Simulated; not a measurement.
## Sb_N-Si_Al in AlN (P6_3mc): charge-transition levels and formation energies

Charge states of Sb_N-Si_Al in AlN (P6_3mc), set against the band edges. Model: a cell of 72 host atoms with 1 N and 1 Al taken out and 1 Sb and 1 Si put in.

Method: place-levels on r2SCAN runs: charge-transition levels and formation energies with image-charge correction and potential alignment at the atomic sites; PAW set soft_1.

## Step 1: The structure

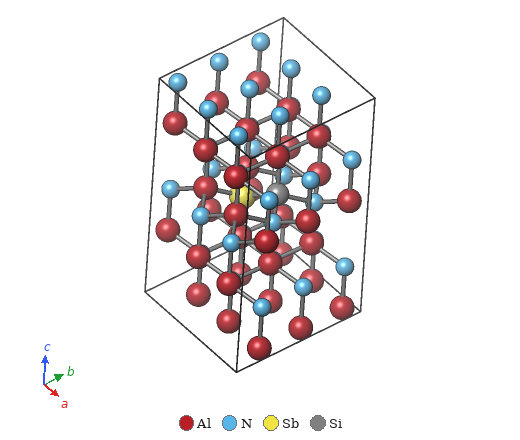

The starting structure, seen slightly off an axis (aluminium red, nitrogen blue, antimony yellow, silicon grey).

The cell holds 72 atoms: 35 Al, 35 N, 1 Sb and 1 Si. Its edges and angles: a = 9.320 Å, b = 9.320 Å, c = 9.956 Å, α = 90.0°, β = 90.0°, γ = 120.0°. It derives from AlN (space group P6_3mc). Nearest the centre at fractional (0.667, 0.500, 0.470): Sb35 at 0.94 Å, Si58 at 0.94 Å, Al33 at 2.37 Å, N64 at 2.37 Å, Al26 at 2.39 Å, N67 at 2.39 Å, N59 at 2.39 Å, Al34 at 2.39 Å.

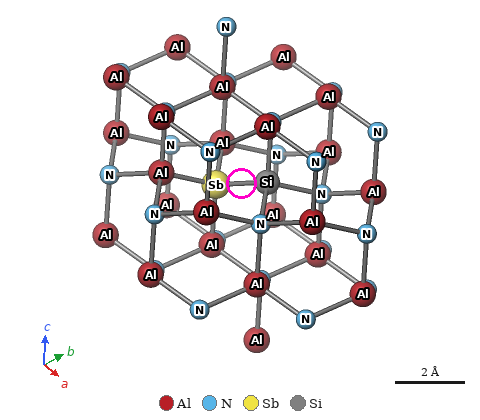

The atoms within 5 Å of the centre. A ring marks the centre wherever it is empty.

As a file:

```xyz
72
Lattice="9.3196 0.0000 0.0000 -4.6598 8.0710 0.0000 0.0000 0.0000 9.9565" Properties=species:S:1:pos:R:3 pbc="T T T"
Al    1.5533    0.8968    2.4852
Al    0.0000    1.7936    4.9743
N     1.5533    0.8968    4.3848
N     0.0000    1.7936    1.8957
Al    1.5533    0.8968    7.4634
Al    0.0000    1.7936    9.9525
N     1.5533    0.8968    9.3631
N     0.0000    1.7936    6.8739
Al    0.0000    3.5871    2.4852
Al   -1.5533    4.4839    4.9743
N     0.0000    3.5871    4.3848
N    -1.5533    4.4839    1.8957
Al    0.0000    3.5871    7.4634
Al   -1.5533    4.4839    9.9525
N     0.0000    3.5871    9.3631
N    -1.5533    4.4839    6.8739
Al   -1.5533    6.2774    2.4852
Al   -3.1065    7.1742    4.9743
N    -1.5533    6.2774    4.3848
N    -3.1065    7.1742    1.8957
Al   -1.5533    6.2774    7.4634
Al   -3.1065    7.1742    9.9525
N    -1.5533    6.2774    9.3631
N    -3.1065    7.1742    6.8739
Al    4.6598    0.8968    2.4852
Al    3.1065    1.7936    4.9743
N     4.6598    0.8968    4.3848
N     3.1065    1.7936    1.8957
Al    4.6598    0.8968    7.4634
Al    3.1065    1.7936    9.9525
N     4.6598    0.8968    9.3631
N     3.1065    1.7936    6.8739
Al    3.1065    3.5871    2.4852
Al    1.5533    4.4839    4.9743
Sb    3.1065    3.5871    4.3848
N     1.5533    4.4839    1.8957
Al    3.1065    3.5871    7.4634
Al    1.5533    4.4839    9.9525
N     3.1065    3.5871    9.3631
N     1.5533    4.4839    6.8739
Al    1.5533    6.2774    2.4852
Al    0.0000    7.1742    4.9743
N     1.5533    6.2774    4.3848
N     0.0000    7.1742    1.8957
Al    1.5533    6.2774    7.4634
Al    0.0000    7.1742    9.9525
N     1.5533    6.2774    9.3631
N     0.0000    7.1742    6.8739
Al    7.7663    0.8968    2.4852
Al    6.2130    1.7936    4.9743
N     7.7663    0.8968    4.3848
N     6.2130    1.7936    1.8957
Al    7.7663    0.8968    7.4634
Al    6.2130    1.7936    9.9525
N     7.7663    0.8968    9.3631
N     6.2130    1.7936    6.8739
Al    6.2130    3.5871    2.4852
Si    4.6598    4.4839    4.9743
N     6.2130    3.5871    4.3848
N     4.6598    4.4839    1.8957
Al    6.2130    3.5871    7.4634
Al    4.6598    4.4839    9.9525
N     6.2130    3.5871    9.3631
N     4.6598    4.4839    6.8739
Al    4.6598    6.2774    2.4852
Al    3.1065    7.1742    4.9743
N     4.6598    6.2774    4.3848
N     3.1065    7.1742    1.8957
Al    4.6598    6.2774    7.4634
Al    3.1065    7.1742    9.9525
N     4.6598    6.2774    9.3631
N     3.1065    7.1742    6.8739
```

The host's dielectric constants go in as inputs: (4.49, 4.49, 4.72) for the electrons alone, (8.15, 8.15, 9.65) with the ions, computed on the host (DFPT, PBEsol, on the r2SCAN cell), and a cell off the functional's own equilibrium shifts the ionic part.

The cell's shortest repeat is 9.3 Å.

## Step 2: Charge states

Levels follow from differences of total energies between charge states, each relaxed by itself.

Random displacements of about 0.05 Å break the site symmetry at the start, so that the relaxation can reach a distorted minimum if there is one. Forces are taken at one point at (¼, ¼, ¼). The cell holds 1 electron more than the neutral one, with a uniform background that keeps it neutral on the whole.

The sampling was tested on the host first: at the k-points planned (1x1x1 shifted 0.25 0.25 0.25) its energy lies -0.014 eV an atom from the dense-mesh value, under the bound of 0.02 eV set for this test; that bounds the host's error, not the defect's.

One of the inputs; charge, spin and start change from state to state.

qm1.relax/input.yaml

```yaml
crystal:
  lattice:
    - [3.10652185, 3.0e-08, 0.0]
    - [-1.55326095, 2.69032682, 0.0]
    - [0.0, 0.0, 4.97823886]
  atoms:
    - { symbol: Al, position: [0.66666667, 0.33333333, 0.49920333] }
    - { symbol: Al, position: [0.33333333, 0.66666667, 0.99920333] }
    - { symbol: "N", position: [0.66666667, 0.33333333, 0.88079667] }
    - { symbol: "N", position: [0.33333333, 0.66666667, 0.38079667] }
  supercell: [3, 3, 2]
  defects:
    - { substitution: { at: 34, symbol: Sb } }
    - { substitution: { at: 57, symbol: Si } }
total_charge: -1
basis:
  ecutwfc: 500
  xc_grid: 2
hamiltonian:
  xc: r2scan
  pseudopotentials: { kind: paw, paw: { folder: soft_1 } }
kpoints:
  mp_grid: { grid: [1, 1, 1], shift: [0.25, 0.25, 0.25] }
scf:
  occupations: { method: fixed }
  max_iter: 80
output:
  forces: true
  charged_corrections:
    epsilon: [4.49, 4.49, 4.72]
    static_epsilon: [8.15, 8.15, 9.65]
    defect_position: [0.666667, 0.5, 0.47]
relax:
  f_tol: 0.02
  max_steps: 80
  random_displacement: { amplitude: 0.05, seed: 5266 }
checkpoint:
  write: "../qm1.relax.run"
  compress: false
  write_wavefunctions: true
  write_every: 100000
```

The run is started by

```
dft run input.yaml --threads 4 --pin off --max-ram 7536MiB --backend cpu --events-out ev --progress --plain --runs-dir out
```

Defect states can disperse in a cell of this size, so the energy is taken again at a 2×2×2 shifted mesh, on the relaxed structure.

The run of this state that the levels use, under r2SCAN:

qm1.point/input.yaml

```yaml
crystal:
  checkpoint: "../qm1.relax.run"
  host: checkpoint
total_charge: -1
basis:
  ecutwfc: 500
  xc_grid: 2
hamiltonian:
  xc: r2scan
  pseudopotentials: { kind: paw, paw: { folder: soft_1 } }
kpoints:
  mp_grid: { grid: [2, 2, 2], shift: [0.5, 0.5, 0.5] }
scf:
  occupations: { method: fermi_dirac, width: 0.01 }
  max_iter: 80
output:
  forces: true
  eigenvalues: true
  charged_corrections:
    epsilon: [4.49, 4.49, 4.72]
    static_epsilon: [8.15, 8.15, 9.65]
    defect_position: [0.666667, 0.5, 0.47]
  eigenstates: { localisation: true }
  populations: true
  band_densities: [{ bands: [v1, v1] }, { bands: [c1, c1] }]
  write_density: true
  write_potential: true
  volumetric_format: npy
checkpoint:
  read: "../qm1.relax.run"
  write: "../qm1.point.run"
  compress: false
  write_wavefunctions: false
  write_every: 100000
```

Relaxations under r2SCAN at one point at (¼, ¼, ¼); times on 4 threads of Arm Neoverse V1, shared host:

```tsv
charge	moment (μB)	occupations	outcome	steps	largest displacement against the far atoms (Å)	time
−1	0	fixed	converged	11	0.70	2.9 min
0	1	fixed	converged	9	0.56	5.5 min
+1	0	fixed	converged	9	0.68	2.1 min
+2	1	fixed	converged	14	0.83	8.9 min
```

Single points under r2SCAN at a 2×2×2 shifted mesh; times on 4 threads of Arm Neoverse V1, shared host:

```tsv
charge	moment (μB)	occupations	outcome	time
−1	0	fermi-dirac	converged	91 s
0	1	fermi-dirac	converged	3.5 min
+1	0	fermi-dirac	converged	96 s
+2	1	fermi-dirac	converged	4.3 min
```

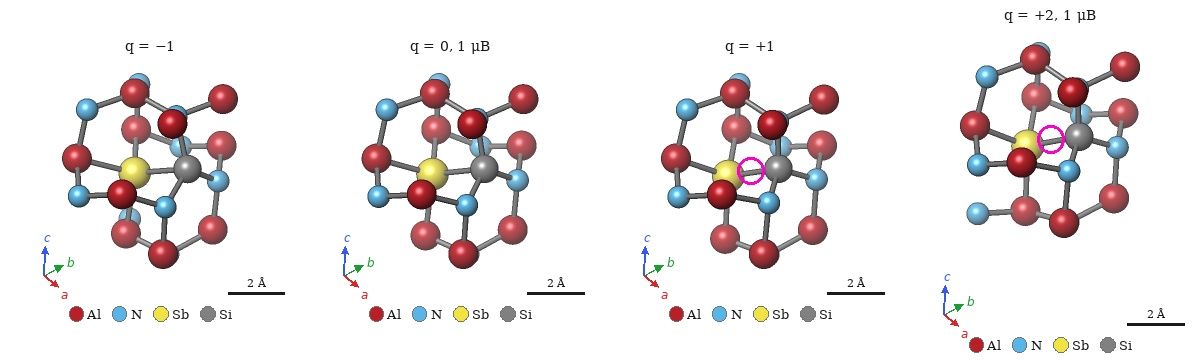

The structures near the centre after relaxation with r2SCAN, by charge. A ring marks the centre wherever it is empty.

Distances (Å) from the ideal centre to the nearest atoms after relaxation with r2SCAN:

```tsv
charge	moment (μB)	1.	2.	3.	4.	5.	6.
−1	0	Sb 0.75	Si 1.64	N 2.48	N 2.49	N 2.54	Al 2.74
0	1	Sb 0.86	Si 1.50	N 2.43	N 2.43	N 2.47	Al 2.76
+1	0	Sb 1.05	Si 1.24	N 2.37	N 2.37	N 2.41	Al 2.76
+2	1	Sb 1.08	Si 1.24	N 2.36	N 2.37	N 2.41	Al 2.79
```

## Step 3: place-levels, r2SCAN

A charged cell interacts with its images and the background, and its potential has another zero than the host's. place-levels removes the first by a point-charge model, screened by the static dielectric constant since the ions have relaxed around the charge, and the second by comparing potentials at atoms far from the defect.

The host is a run of the defect-free crystal in the same cutoffs, grids and k-points, so that basis and sampling errors cancel in part in the differences. The host is run in a cell of 8 atoms on a matching mesh. Its band edges are searched through the zone by a band path, so the gap is smaller than, or equal to, that on the mesh. Chemical potentials are energies per atom of N (N2 molecule), Sb (A7 rhombohedral), Al (fcc) and Si (diamond), run with the same functional and cutoff.

levels.point.yaml

```yaml
host:
  run: host.point.run
states: [qm1.point.run, q0_M1.point.run, qp1.point.run, qp2_M1.point.run]
geometry_from:
  qm1.point.run: qm1.relax.run
  q0_M1.point.run: q0_M1.relax.run
  qp1.point.run: qp1.relax.run
  qp2_M1.point.run: qp2_M1.relax.run
  host.point.run: host.relax.run
chemical_potentials:
  "N":
    energy: -384.814403
    dataset: "<sha256 of the dataset>"
  Sb:
    energy: -6499.197686
    dataset: <sha256 of the dataset>
  Al:
    energy: -540.418346
    dataset: <sha256 of the dataset>
  Si:
    energy: -639.06578
    dataset: <sha256 of the dataset>
epsilon: [4.49, 4.49, 4.72]
static_epsilon: [8.15, 8.15, 9.65]
vertical:
  - { from: qm1.point.run, to: qm1.point_neutral.run }
  - { from: qp1.point.run, to: qp1.point_neutral.run }
  - { from: qp2_M1.point.run, to: qp2_M1.point_neutral.run }
```

The run is started by

```
dft place-levels levels.point.yaml -- --threads 4 --pin off --max-ram 7536MiB
```

Numbers of over 12 decimals in the logs are rounded to 6 here.

The log of the run:

```text
[... repeated set-up lines and file paths are left out, and long positions are rounded to six places ...]
(+2/+1) 0.839 eV above the valence edge, 4.039 eV under the conduction edge
(+1/0) 3.838 eV above the valence edge, 1.040 eV under the conduction edge
(0/-1) 4.217 eV above the valence edge, 0.660 eV under the conduction edge
formation energy of charge +2: +7.319 eV with the Fermi level at the valence edge
formation energy of charge +1: +8.158 eV with the Fermi level at the valence edge
formation energy of charge 0: +11.996 eV with the Fermi level at the valence edge
formation energy of charge -1: +16.214 eV with the Fermi level at the valence edge
vertical -1 to 0: no energy, since no alignment is typed
  the change from vertical[0].from (qm1.point.run) to vertical[0].to (qm1.point_neutral.run): by its potential at epsilon [4.49, 4.49, 4.72] it stands at 0.957 0.646 0.521, with an rms radius of about 1.8 Å (1.1 1.1 1.0 Å across the planes of the cell's [...]
vertical +1 to 0: no energy, since no alignment is typed
  the change from vertical[1].from (qp1.point.run) to vertical[1].to (qp1.point_neutral.run): by its potential at epsilon [4.49, 4.49, 4.72] it stands at 0.948 0.660 0.523, with an rms radius of about 3.2 Å (2.2 1.8 1.5 Å across the planes of the cell's [...]
vertical +2 to 0: no energy, since no alignment is typed
  the change from vertical[2].from (qp2_M1.point.run) to vertical[2].to (qp2_M1.point_neutral.run): by its potential at epsilon [4.49, 4.49, 4.72] it stands at 0.560 0.512 0.469, with an rms radius of about 3.0 Å (1.9 1.6 1.6 Å across the planes of the cell's [...]
  edges by r2scan, gap 4.878 eV; the host is sampled to repeats of 18.64 Å
  the defect's cells are sampled to repeats of 18.64 Å, like sampling
  charge +2: -39645.0595 eV with its correction of +1.822 eV, at epsilon [8.15, 8.15, 9.65], aligned at sites: +0.3856 eV, mean over 32 atomic sites at or beyond 4.66 Å from the defect at [0.6667, 0.5000, 0.4700], with +0.039691 for the charge's moments and [...]
  charge +1: -39637.3026 eV with its correction of +0.661 eV, at epsilon [8.15, 8.15, 9.65], aligned at sites: +0.3978 eV, mean over 32 atomic sites at or beyond 4.66 Å from the defect at [0.6667, 0.5000, 0.4700], with -0.000002 for the charge's moments and [...]
  charge 0: +0.000 eV for its dipole among its images, +0.000 omitted
  charge -1: -39615.4107 eV with its correction of -0.192 eV, at epsilon [8.15, 8.15, 9.65], aligned at sites: +0.4550 eV, mean over 32 atomic sites at or beyond 4.66 Å from the defect at [0.6667, 0.5000, 0.4700], with +0.000000 for the charge's moments and [...]
  of states[3] (qp2_M1.point.run): it parts from the run at its places by a charge that spreads by about 1.9 Å along one vector (1.4 Å or more is wide), by its potential at epsilon [4.49, 4.49, 4.72], taken for that of held ions (one typed too small widens [...]
  of states[2] (qp1.point.run): it parts from the run at its places by a charge that spreads by about 2.2 Å along one vector (1.4 Å or more is wide), by its potential at epsilon [4.49, 4.49, 4.72], taken for that of held ions (one typed too small widens it), [...]
  of states[1] (q0_M1.point.run): its displacements don't fall off away from the defect: farther atoms stand 0.026 Å off the host's places. [...]
  of states[0] (qm1.point.run): its alignment with the host at atomic sites is doubtful: the mean over the far sites moves by +0.0538 eV from their farther parts to their nearer, more than 0.05 eV. [...]
  of vertical[0].from (qm1.point.run): its displacements don't fall off away from the defect: farther atoms stand 0.027 Å off the host's places. [...]
  of vertical[0].to (qm1.point_neutral.run): its displacements don't fall off away from the defect: farther atoms stand 0.027 Å off the host's places. [...]
  of vertical[1].from (qp1.point.run): its displacements don't fall off away from the defect: farther atoms stand 0.033 Å off the host's places. [...]
  of vertical[1].to (qp1.point_neutral.run): its displacements don't fall off away from the defect: farther atoms stand 0.033 Å off the host's places. [...]
  of vertical[2].from (qp2_M1.point.run): its displacements don't fall off away from the defect: farther atoms stand 0.033 Å off the host's places. [...]
  of vertical[2].to (qp2_M1.point_neutral.run): its displacements don't fall off away from the defect: farther atoms stand 0.033 Å off the host's places. [...]
```

Run time: 0.51 s. Hardware: 4 threads of Arm Neoverse V1, shared host.

Levels between the charges placed, in eV above the valence top:

```tsv
	gap (eV)	(+2/+1)	(+1/0)	(0/−1)
r2SCAN	4.88	0.84	3.84	4.22
```

Corrections by state:

```tsv
charge	moment (μB)	image terms and alignment (eV)	band filling (eV)	ε used	over the lowest of its charge, as the program ranks them, band filling apart (eV)
+2	1.0	1.822	-	principal values (8.15, 8.15, 9.65)	0.000
+1	0.0	0.661	-	principal values (8.15, 8.15, 9.65)	0.000
0	1.0	0.000	-	-	0.000
−1	0.0	-0.192	-	principal values (8.15, 8.15, 9.65)	0.000
```

The charged structures listed were also run neutral, and place-levels reads from each pair, by the potential or the spins, how wide the charge is by which they differ; that can be the carrier of either run.

```tsv
charge	rms radius (Å)	spread where it is widest against the cell (Å)	wide from (Å)	reading
+2	3.0	1.90	1.40	wide
+1	3.2	2.16	1.40	wide
−1	1.8	1.11	1.40	narrow
```

The neutral runs of these pairs need not share the spin of the lowest neutral state, and very wide values only mean spread over the cell.

From the program's caveats on the states, each cut to its opening words:

- charge +2 (1 μB): it parts from the run at its places by a charge that spreads by about 1.9 Å along one vector (1.4 Å or more is wide), by its potential at epsilon [4.49, 4.49, [...]
- charge +2 (1 μB): the far atoms show a dipole or second moment of the defect's charge, for which the correction takes or leaves out 0.079 eV: further moments aren't read, and [...]
- charge +2 (1 μB), +1: its displacements don't fall off away from the defect: farther atoms stand 0.033 Å off the host's places
- charge +2 (1 μB), 0 (1 μB): flagged: stability check not made
- charge +1: it parts from the run at its places by a charge that spreads by about 2.2 Å along one vector (1.4 Å or more is wide), by its potential at epsilon [4.49, 4.49, [...]
- charge 0 (1 μB): its displacements don't fall off away from the defect: farther atoms stand 0.026 Å off the host's places
- charge −1: its alignment with the host at atomic sites is doubtful: the mean over the far sites moves by +0.0538 eV from their farther parts to their nearer, more than [...]
- charge −1: its sublattices stand up to 0.0196 Å off the host's, which by the two runs' forces adds about +0.01 eV to its energy against the host's, and moves the band [...]
- charge −1: its displacements don't fall off away from the defect: farther atoms stand 0.027 Å off the host's places

Chemical potentials of the elements' reference phases, run alike. Formation energies (elemental references), with the Fermi level at the valence top and at the conduction bottom (gap 4.88 eV):

```tsv
charge	at valence top (eV)	at conduction bottom (eV)	correction included (eV)
+2	7.32	17.08	1.82
+1	8.16	13.04	0.66
0	12.00	12.00	0.00
−1	16.21	11.34	-0.19
```

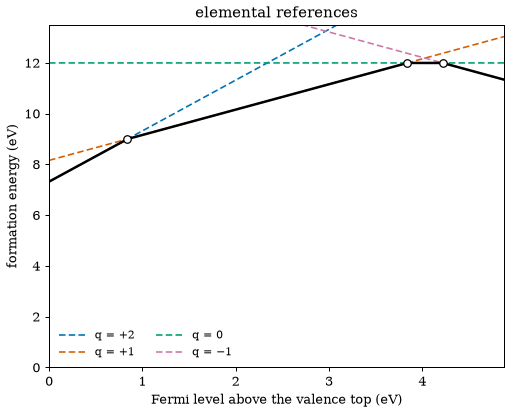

Formation energy against Fermi level; the thick line follows the lowest charge state and circles mark the transition levels.

## Step 4: Effect of the sampling

The relaxations' own energies give the levels at their sampling, for comparison.

levels.relax_mesh.yaml

```yaml
host:
  run: host.relax.run
states: [qm1.relax.run, q0_M1.relax.run, qp1.relax.run, qp2_M1.relax.run]
chemical_potentials:
  "N":
    energy: -384.814403
    dataset: "<sha256 of the dataset>"
  Sb:
    energy: -6499.197686
    dataset: <sha256 of the dataset>
  Al:
    energy: -540.418346
    dataset: <sha256 of the dataset>
  Si:
    energy: -639.06578
    dataset: <sha256 of the dataset>
```

The run is started by

```
dft place-levels levels.relax_mesh.yaml -- --threads 4 --pin off --max-ram 7536MiB
```

The log of the run:

```text
(+2/+1) 0.858 eV above the valence edge, 4.028 eV under the conduction edge
(+1/0) 3.875 eV above the valence edge, 1.011 eV under the conduction edge
(0/-1) 4.255 eV above the valence edge, 0.630 eV under the conduction edge
formation energy of charge +2: +7.184 eV with the Fermi level at the valence edge
formation energy of charge +1: +8.042 eV with the Fermi level at the valence edge
formation energy of charge 0: +11.916 eV with the Fermi level at the valence edge
formation energy of charge -1: +16.172 eV with the Fermi level at the valence edge
  edges by r2scan, gap 4.886 eV; the host is sampled to repeats of 13.64 Å
[... the lines on each state left out ...]
```

Elapsed: 0.16 s, on 4 threads.

Levels between neighbouring charges, in eV above the valence top:

```tsv
	gap (eV)	(+2/+1)	(+1/0)	(0/−1)
one point at (¼, ¼, ¼)	4.89	0.86	3.87	4.26
a 2×2×2 shifted mesh	4.88	0.84	3.84	4.22
```

Going from one point at (¼, ¼, ¼) to a 2×2×2 shifted mesh moves the levels that carry no band-filling term by up to 0.04 eV and formation energies against the elements by up to 0.14 eV.

## Step 5: Summary of results

```json
{"gap of the host": "4.88 eV (r2SCAN)", "level (plus 2/plus 1)": "0.84 eV above the valence top", "level (plus 1/0)": "3.84 eV above the valence top", "level (0/minus 1)": "4.22 eV above the valence top", "lowest of the charges placed, just above the valence top (0.02 eV)": "+2", "lowest of the charges placed, just below the conduction bottom (0.02 eV)": "−1", "lowest formation energy at mid-gap of the charges run, elemental references": "10.60 eV"}
```

Of the charges placed (−1, 0, +1 and +2), the lowest changes at 0.84 eV (+2/+1), 3.84 eV (+1/0) and 4.22 eV (0/−1) above the valence top, in a gap of 4.88 eV. (+2/+1) lies nearer to a band edge than the share of the finite-size correction in it (1.16 eV), and that correction holds for a localised charge alone. Charges above +2 and below −1 were not placed, so these runs say nothing of levels that involve them. States placed: +2 at 1 μB; +1 at 0 μB; 0 at 1 μB; −1 at 0 μB. Other spin states or structures, where not listed, weren't placed. Corrections reach 1.8 eV, so the cell is small for these charges and their levels are rough. Sb and Si is taken at its element; compounds, which aren't counted here, bound the chemical potentials and would shift these formation energies. Going from one point at (¼, ¼, ¼) to a 2×2×2 shifted mesh moves the levels that carry no band-filling term by up to 0.04 eV and formation energies against the elements by up to 0.14 eV. The program doubts the alignment of potentials for at least one state, a sign that the cell is small. What this leaves open: r2SCAN makes the gap too small and tends to spread out bound carriers; where a gas molecule sets a chemical potential or the host's formation energy, its binding is uncorrected; spin–orbit coupling, which can matter with heavy atoms, is left out; force components of up to 0.14 eV/Å remain in a run at the final settings.

[Logs are printed without paths, hosts, clocks, repeated set-up lines and the standing remarks that a program may print on its own settings, such as how far it seeks lower states.]

[Hosts, paths, dates, database ids (printed as entryN), source tags and the programs' standing remarks are cut or masked in the printed files.]

[Where a table of states has a column of steps, it counts the stored structures, which are thinned; the runs took as many ionic steps or more.]

[A defect's name tells the site on which it was built; relaxed atoms can leave that site.]

[For some hosts the program warned that the k-mesh of the response run may be too coarse for force constants and the static dielectric constant; such warnings are not shown here.]
